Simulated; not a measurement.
# Formation energy of Na_i in NaCl

A Na interstitial, placed in a void with 8 neighbours (Na_i) in NaCl (Fm3̄m), in a supercell of 54 atoms. The energies are r²SCAN results of an electronic-structure code, at geometries from PBEsol. Zero on the horizontal axis is the valence edge.

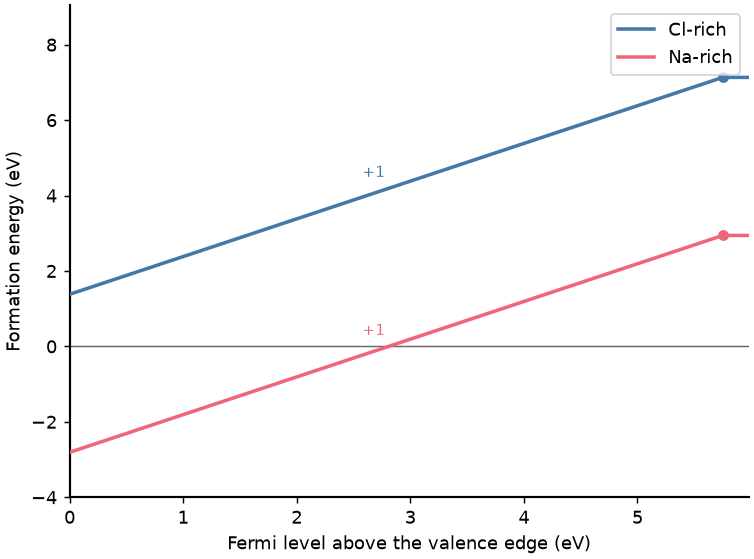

As the Fermi level rises through the gap, the lowest state goes +1 → 0. The transition level is ε(+1/0) = 5.75 eV, counted from the valence edge. Going from Cl-rich to Na-rich conditions lowers all formation energies by 4.19 eV and leaves the transition levels where they are. Under Na-rich conditions the energy falls below zero for some positions of the Fermi level, where the crystal would take up the defect by itself. Each limit is set by that element alone; where another compound of these elements is stable, the true range is narrower. Charge states from +1 to −1 were run. In charge state −1 carriers would sit in a band of the host, so it is left out. Only this site was run; in some charge states another one may be lower. The corrections for finite cell size reach 0.47 eV. The gap is 5.98 eV in r²SCAN, as a rule still less than the measured one.

Values given without a source come from calculations.

Measured cost of this study's runs, whether or not they are used above, all on 4 threads of Arm Neoverse V2, shared host:

| run | level | formula | atoms | charge | k-mesh | cutoff | wall time |
| --- | --- | --- | --- | --- | --- | --- | --- |
| SCF | r2SCAN | Na28Cl27 | 55 | -1 | 1×1×1 | 500 eV | 32 s |
| SCF | r2SCAN, spin-polarised | Na28Cl27 | 55 | 0 | 1×1×1 | 500 eV | 83 s |
| SCF | r2SCAN | Na28Cl27 | 55 | +1 | 1×1×1 | 500 eV | 35 s |
| SCF and bands | r2SCAN | NaCl | 2 | 0 | 3×3×3 | 500 eV | 0.94 s |
| place-levels (post-processing) | r2SCAN | Na28Cl27 | 55 | 0 | – | – | 0.15 s |

Each time is that of one step. Some steps read the files of earlier runs, which need not all be listed here.
